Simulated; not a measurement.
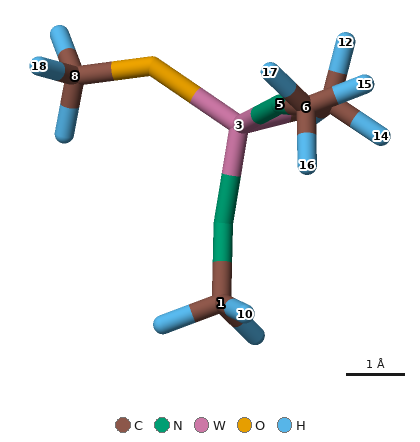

**Figure 1.** The structure as given in the input (stick view, seen at a tilt; atoms are numbered from 1 in the order of the input). Sticks mark near contacts.

# Molecular dynamics of C$_{4}$H$_{12}$N$_{2}$OW (part 1 of 2)

The run: molecular dynamics of C$_{4}$H$_{12}$N$_{2}$OW, SMILES C[N]=[W]([CH3])(=[N]C)[O]C. Method and program: RKS r2SCAN/def2-SVP.

The geometry comes from this level: PBE0-D4/def2-TZVP. Figures and captions count atoms from 1; the log counts them from 0 in places.

Input
```yaml
crystal:
  periodic: [false, false, false]
  atoms:
    - {symbol: C, position_ang: [0.276556, 1.358150, -2.361071]}
    - {symbol: N, position_ang: [0.507481, 0.556326, -1.214253]}
    - {symbol: W, position_ang: [0.147473, -0.381078, 0.223153]}
    - {symbol: C, position_ang: [0.630314, -2.376638, -0.350565]}
    - {symbol: N, position_ang: [-1.575344, -0.453484, 0.539543]}
    - {symbol: C, position_ang: [-2.974369, -0.237626, 0.550934]}
    - {symbol: O, position_ang: [1.170069, 0.157714, 1.718788]}
    - {symbol: C, position_ang: [2.086316, 1.152913, 2.074365]}
    - {symbol: H, position_ang: [0.672711, 0.863891, -3.255106]}
    - {symbol: H, position_ang: [-0.790995, 1.545071, -2.523863]}
    - {symbol: H, position_ang: [0.782688, 2.325551, -2.269656]}
    - {symbol: H, position_ang: [0.421408, -3.058244, 0.479813]}
    - {symbol: H, position_ang: [1.691164, -2.442115, -0.611122]}
    - {symbol: H, position_ang: [0.046294, -2.702757, -1.213143]}
    - {symbol: H, position_ang: [-3.503679, -1.194261, 0.475960]}
    - {symbol: H, position_ang: [-3.299956, 0.388788, -0.287778]}
    - {symbol: H, position_ang: [-3.295532, 0.243694, 1.481827]}
    - {symbol: H, position_ang: [1.588633, 1.931118, 2.661838]}
    - {symbol: H, position_ang: [2.875709, 0.709994, 2.688685]}
    - {symbol: H, position_ang: [2.543060, 1.612984, 1.191660]}
basis:
  gaussian: {orbitals: def2-SVP}
hamiltonian: {xc: {name: r2SCAN}}
md: {timestep: 1 fs, n_steps: 20, ensemble: nvt_nose_hoover, temperature: 700, initial_velocities: maxwell_boltzmann, seed: 812}
```

Hardware: 5 CPU threads, shared host.

Launched with:
```bash
dft run in.yaml --threads 5 --pin off --events-out ev --progress --plain --max-ram 66560MiB --backend cuda --devices 0, --max-vram 37GiB
```

The program's output
```
Functional definition: r2SCAN
  name "r2SCAN"
  cite "Furness, Kaplan, Ning, Perdew & Sun, J. Phys. Chem. Lett. 11, 8208 (2020) doi:10.1021/acs.jpclett.0c02405"
  cite "Furness, Kaplan, Ning, Perdew & Sun, J. Phys. Chem. Lett. 11, 9248 (2020) doi:10.1021/acs.jpclett.0c03077"
  parent r2scan
  parameter k0 = 0.174
  parameter k1 = 0.065
  parameter a1 = 4.9479
  exchange = r2scan_x(k0 = k0, k1 = k1, a1 = a1)
  correlation = r2scan_c
2122 factors; their error is unknown
mean field evaluation 1: about -11160.6372 eV, gradient 1.1e2 eV
mean field evaluation 2: about -11002.7674 eV, gradient 2.7e2 eV
mean field evaluation 4: about -11186.1981 eV, gradient 2.5e1 eV
mean field evaluation 8: about -11187.4780 eV, gradient 1.2e0 eV
mean field evaluation 16: about -11187.3954 eV, gradient 5.3e-3 eV
mean field -11187.39535746 eV, -411.1291962978 hartree, gradient 3.8e-6 eV, S^2 0.000000; 0 other end points of the search recorded, 0 dependent functions left out
the calculation of the forces begins
reference -11187.39537955 eV, -411.1291971095 hartree; 36, 36 occupied and 154, 154 virtual orbitals, 2122 factors
md step     0: t =     0.00 fs  T =   700.0 K  F+E_penalty+E_count = -11187.39535746 eV  E_kin = 1.628676 eV  conserved = -11185.76668147 eV  (37 SCF iters)
these checks for a lower state are left out or cut short: starts, cluster_reference, orbital_swaps, neighbouring_geometries, increment
2122 factors; their error is unknown
mean field evaluation 32: about -11187.2107 eV, gradient 2.7e-5 eV
mean field -11187.21070883 eV, -411.1224105858 hartree, gradient 2.7e-5 eV, S^2 0.000000; 0 other end points of the search recorded, 0 dependent functions left out
[... from here on the field's lines of each further geometry are left out, up to the last ...]
md step     1: t =     1.00 fs  T =   626.5 K  F+E_penalty+E_count = -11187.21070883 eV  E_kin = 1.457706 eV  conserved = -11185.75300640 eV  (35 SCF iters)
md step     2: t =     2.00 fs  T =   495.1 K  F+E_penalty+E_count = -11186.88292789 eV  E_kin = 1.151972 eV  conserved = -11185.73099147 eV  (35 SCF iters)
md step     3: t =     3.00 fs  T =   424.4 K  F+E_penalty+E_count = -11186.72115643 eV  E_kin = 0.987442 eV  conserved = -11185.73383681 eV  (35 SCF iters)
md step     4: t =     4.00 fs  T =   410.5 K  F+E_penalty+E_count = -11186.70153747 eV  E_kin = 0.954994 eV  conserved = -11185.74681996 eV  (35 SCF iters)
md step     5: t =     5.00 fs  T =   381.4 K  F+E_penalty+E_count = -11186.63488489 eV  E_kin = 0.887475 eV  conserved = -11185.74790868 eV  (35 SCF iters)
md step     6: t =     6.00 fs  T =   317.5 K  F+E_penalty+E_count = -11186.48088415 eV  E_kin = 0.738611 eV  conserved = -11185.74304229 eV  (35 SCF iters)
md step     7: t =     7.00 fs  T =   248.3 K  F+E_penalty+E_count = -11186.31197626 eV  E_kin = 0.577722 eV  conserved = -11185.73531277 eV  (35 SCF iters)
md step     8: t =     8.00 fs  T =   229.1 K  F+E_penalty+E_count = -11186.25835570 eV  E_kin = 0.533155 eV  conserved = -11185.72657625 eV  (35 SCF iters)
md step     9: t =     9.00 fs  T =   305.6 K  F+E_penalty+E_count = -11186.44209390 eV  E_kin = 0.711067 eV  conserved = -11185.73284265 eV  (35 SCF iters)
md step    10: t =    10.00 fs  T =   436.6 K  F+E_penalty+E_count = -11186.76510190 eV  E_kin = 1.015748 eV  conserved = -11185.75187732 eV  (35 SCF iters)
md step    11: t =    11.00 fs  T =   512.9 K  F+E_penalty+E_count = -11186.95084656 eV  E_kin = 1.193382 eV  conserved = -11185.76097556 eV  (35 SCF iters)
md step    12: t =    12.00 fs  T =   483.7 K  F+E_penalty+E_count = -11186.86997910 eV  E_kin = 1.125464 eV  conserved = -11185.74912869 eV  (35 SCF iters)
md step    13: t =    13.00 fs  T =   419.8 K  F+E_penalty+E_count = -11186.70238904 eV  E_kin = 0.976671 eV  conserved = -11185.73139755 eV  (35 SCF iters)
md step    14: t =    14.00 fs  T =   414.1 K  F+E_penalty+E_count = -11186.69423421 eV  E_kin = 0.963442 eV  conserved = -11185.73753386 eV  (35 SCF iters)
md step    15: t =    15.00 fs  T =   442.1 K  F+E_penalty+E_count = -11186.77173170 eV  E_kin = 1.028513 eV  conserved = -11185.75113286 eV  (35 SCF iters)
md step    16: t =    16.00 fs  T =   427.1 K  F+E_penalty+E_count = -11186.73556981 eV  E_kin = 0.993813 eV  conserved = -11185.75093776 eV  (35 SCF iters)
md step    17: t =    17.00 fs  T =   357.6 K  F+E_penalty+E_count = -11186.56568888 eV  E_kin = 0.832081 eV  conserved = -11185.74400609 eV  (35 SCF iters)
md step    18: t =    18.00 fs  T =   275.8 K  F+E_penalty+E_count = -11186.36545450 eV  E_kin = 0.641786 eV  conserved = -11185.73512239 eV  (35 SCF iters)
md step    19: t =    19.00 fs  T =   241.7 K  F+E_penalty+E_count = -11186.27821284 eV  E_kin = 0.562469 eV  conserved = -11185.72813441 eV  (35 SCF iters)
the calculation of the forces begins
reference -11186.40064241 eV, -411.0926411937 hartree; 36, 36 occupied and 154, 154 virtual orbitals, 2122 factors
2122 factors; their error is unknown
mean field evaluation 192: about -11186.4006 eV, gradient 6.3e-6 eV
mean field -11186.40062094 eV, -411.0926404047 hartree, gradient 2.7e-5 eV, S^2 0.000000; 1 other end points of the search recorded, 0 dependent functions left out
the calculation of the forces begins
reference -11186.40064241 eV, -411.0926411937 hartree; 36, 36 occupied and 154, 154 virtual orbitals, 2122 factors
md step    20: t =    20.00 fs  T =   291.8 K  F+E_penalty+E_count = -11186.40062094 eV  E_kin = 0.678812 eV  conserved = -11185.73524967 eV  (38 SCF iters)
```

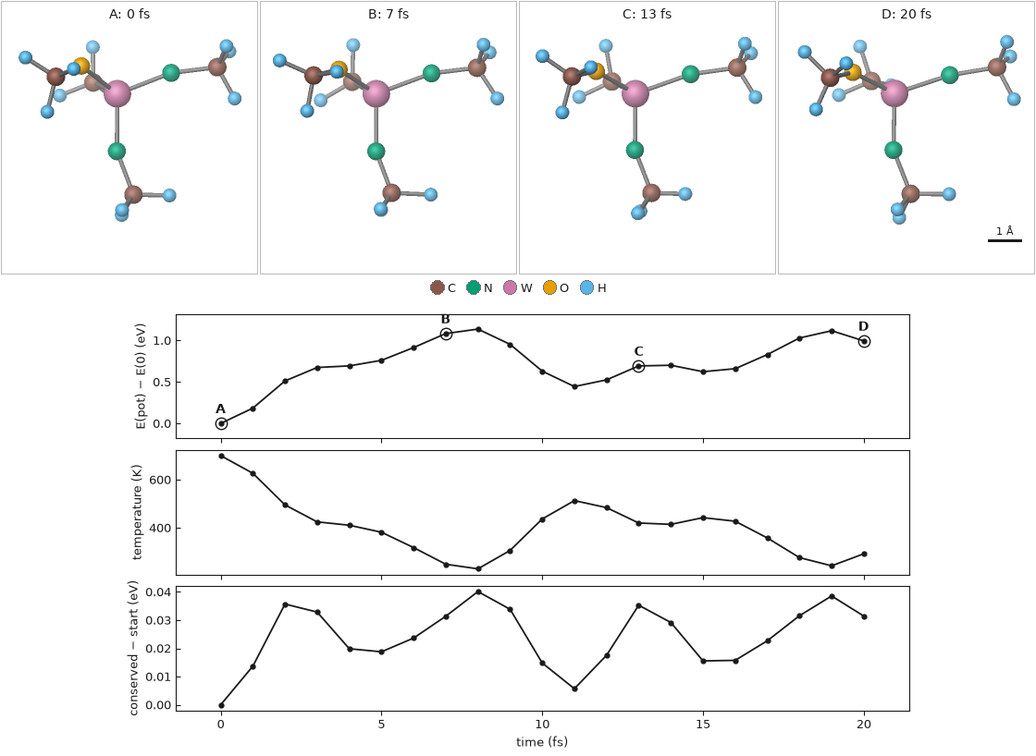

**Figure 2.** Frames of the molecular dynamics (ball-and-stick, seen at a tilt) above the curves, on which the letters mark them. The trajectory kept here has 21 frames over 20 fs. The temperature starts at 700 K, ranges from 229 to 700 K and averages 391 K over the second half. The potential energy ends 0.995 eV above its first value. The conserved quantity stays within 0.04 eV. After an unweighted best fit of the last frame on the first, the root-mean-square displacement is 0.21 Å, and H14 has moved furthest (0.43 Å).

```
Total energy: -11186.40064241 eV, -411.0926411937 hartree
Atom 0 at     0.273737     1.358198    -2.332929 Å, force    -1.909317    -1.580145    -1.106740 eV/Å
Atom 1 at     0.519965     0.581742    -1.150768 Å, force     0.129710     0.755052    -2.488459 eV/Å
Atom 2 at     0.138128    -0.377178     0.236212 Å, force    -0.196016    -2.034120     0.416042 eV/Å
Atom 3 at     0.582203    -2.453224    -0.359694 Å, force     1.091301     0.212245     0.837166 eV/Å
Atom 4 at    -1.626327    -0.502153     0.415090 Å, force    -0.975010     0.483431     0.867575 eV/Å
Atom 5 at    -3.066542    -0.277236     0.494139 Å, force     1.000148     0.738934    -0.611658 eV/Å
Atom 6 at     1.357608     0.203284     1.575836 Å, force    -0.639279     0.816219    -0.064443 eV/Å
Atom 7 at     2.167726     1.222085     2.122035 Å, force    -0.168491    -2.462934     2.261381 eV/Å
Atom 8 at     0.682526     0.893647    -3.339164 Å, force    -1.075750     0.241846     1.807591 eV/Å
Atom 9 at    -0.852724     1.699524    -2.413372 Å, force     1.791833    -0.861620    -0.167896 eV/Å
Atom 10 at     0.828698     2.237326    -2.279096 Å, force     1.257668     2.237701     0.281438 eV/Å
Atom 11 at     0.710162    -3.030282     0.576849 Å, force    -0.653889     0.136137     0.459233 eV/Å
Atom 12 at     1.608268    -2.634708    -0.720384 Å, force     0.164327     0.619180    -0.587699 eV/Å
Atom 13 at    -0.055084    -3.070359    -0.987420 Å, force    -0.611388     0.147051    -0.322029 eV/Å
Atom 14 at    -3.602983    -1.191353     0.253686 Å, force    -0.176821    -0.590383    -0.114770 eV/Å
Atom 15 at    -3.360713     0.467230    -0.295785 Å, force     0.006216    -0.284188     0.563844 eV/Å
Atom 16 at    -3.449478     0.064446     1.487240 Å, force     0.468500    -0.034873    -0.321895 eV/Å
Atom 17 at     1.674898     1.855353     2.868803 Å, force    -0.784152     0.476141    -0.440267 eV/Å
Atom 18 at     2.754793     0.594093     2.826204 Å, force     0.899187     0.611489    -0.286504 eV/Å
Atom 19 at     2.790921     1.787169     1.458215 Å, force     0.381223     0.372835    -0.981912 eV/Å
Dipole moment:     0.005699     0.372316     0.071824 e Å
```

Trajectory as extended XYZ (Å, eV, eV/Å), 11 of the 21 frames kept, from step=0 to step=20
```
20
Properties=species:S:1:pos:R:3:forces:R:3 step=0 time_fs=0.0 energy=-11187.39536 temperature=700.0
C     0.2766    1.3581   -2.3611    0.0155  -0.0900   0.1645
N     0.5075    0.5563   -1.2143    0.1894   0.2689  -0.4907
W     0.1475   -0.3811    0.2232    0.3954  -0.5721   0.2591
C     0.6303   -2.3766   -0.3506   -0.0928   0.3089   0.0714
N    -1.5753   -0.4535    0.5395   -0.5718  -0.0903   0.0785
C    -2.9744   -0.2376    0.5509    0.2117  -0.0020   0.0084
O     1.1701    0.1577    1.7188    0.1553   0.0264   0.2507
C     2.0863    1.1529    2.0744   -0.1405  -0.1296   0.0129
H     0.6727    0.8639   -3.2551    0.1036  -0.1142  -0.2737
H    -0.7910    1.5451   -2.5239   -0.3111   0.0801  -0.0897
H     0.7827    2.3256   -2.2697    0.1370   0.2894  -0.0088
H     0.4214   -3.0582    0.4798   -0.0659  -0.2007   0.2454
H     1.6912   -2.4421   -0.6111    0.3145  -0.0164  -0.0806
H     0.0463   -2.7028   -1.2131   -0.1731  -0.1269  -0.2725
H    -3.5037   -1.1943    0.4760   -0.1802  -0.2569  -0.0205
H    -3.3000    0.3888   -0.2878   -0.1442   0.1822  -0.2381
H    -3.2955    0.2437    1.4818   -0.1370   0.1391   0.2635
H     1.5886    1.9311    2.6618   -0.1094   0.2477   0.1856
H     2.8757    0.7100    2.6887    0.2414  -0.0972   0.1831
H     2.5431    1.6130    1.1917    0.1624   0.1536  -0.2483
20
Properties=species:S:1:pos:R:3:forces:R:3 step=2 time_fs=2.0 energy=-11186.88293 temperature=495.1
C     0.2760    1.3492   -2.3443    2.3347   2.8257   2.1978
N     0.5048    0.5625   -1.2186    0.1793  -0.4609   0.9234
W     0.1477   -0.3791    0.2250   -0.3284  -0.7425  -0.4481
C     0.6296   -2.4025   -0.3553   -0.6693   0.7419  -0.4451
N    -1.5905   -0.4604    0.5297    0.4082  -0.0506  -0.1729
C    -2.9804   -0.2402    0.5384   -0.0752  -1.1551   0.4023
O     1.1854    0.1719    1.6930    0.2732  -0.6337   0.6835
C     2.0941    1.1395    2.0966   -0.1449   1.3424  -2.1087
H     0.6087    0.8201   -3.1599    1.4169  -1.1463  -2.6984
H    -0.7275    1.5028   -2.5225   -2.9796   0.7599  -0.3079
H     0.8224    2.3937   -2.2377   -0.8985  -1.7682  -0.4833
H     0.3844   -3.0129    0.5255    0.3637  -0.2735   0.0377
H     1.6872   -2.3829   -0.6589    0.1255  -0.3652   0.2364
H     0.0270   -2.7757   -1.2151    0.2146   0.1802   0.3353
H    -3.5212   -1.2217    0.4573    0.1673   0.5260   0.0562
H    -3.3263    0.3999   -0.2569   -0.2467   0.5131  -0.8269
H    -3.2639    0.2269    1.4765   -0.4212   0.2095   0.6011
H     1.5327    1.9333    2.6021    0.2531   0.1808   0.5582
H     2.9327    0.7535    2.6623    0.1978  -0.4190   0.6452
H     2.5375    1.6223    1.1640   -0.1706  -0.2644   0.8144
```

The run behind this (20 atoms in its input) took 69 s (wall time) on one NVIDIA H100 GPU, with 5 threads of AMD EPYC 7R13. The machine and GPU were shared, and the program was a development build.
